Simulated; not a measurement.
# BeTe: how pressure changes the gap

BeTe (space group P6₃mc, No. 186), a = 3.911 Å and c = 6.463 Å. The cell was relaxed at a row of set volumes; bands by the unnamed code with LDA.

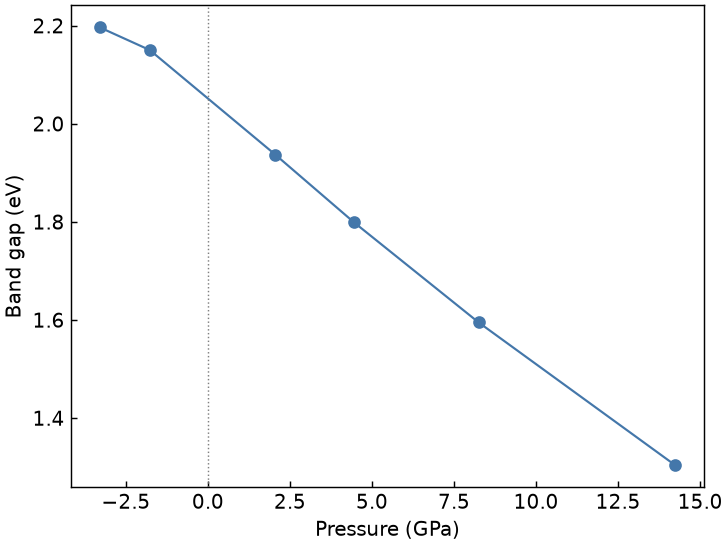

Near zero pressure the gap narrows by about 56 meV/GPa. At 14.2 GPa it has come to 1.30 eV. Negative pressure stands for a crystal that is stretched. The gap itself is probably too small, as LDA gaps mostly are. Spin–orbit coupling is left out. BeTe normally takes another structure (F4̄3m).

Values given without a source come from calculations.

Wall times in the study that this comes from, which may hold more runs than are used here (unnamed code, LDA, BeTe, 4 atoms, cutoff 420 eV), all on 4 threads of Arm Neoverse N1, shared host:

| run | k-mesh | dense mesh | runs | wall time |
| --- | --- | --- | --- | --- |
| SCF | 6×6×4 | – | 1 | 1.7 s |
| cell relaxation | 9×9×4 | – | 8 | 12 to 18 s each |
| SCF, dense-mesh levels and bands, from a saved state | 9×9×4 | 12×12×6 | 2 | 12 s each |
| SCF and states at listed k-points, from a saved state | 9×9×4 | – | 6 | 14 to 21 s each |
| SCF, dense-mesh levels and bands, from a saved state | 9×9×4 | 12×12×8 | 3 | 12 to 13 s each |
| SCF, dense-mesh levels and bands, from a saved state | 9×9×4 | 18×18×8 | 1 | 19 s |
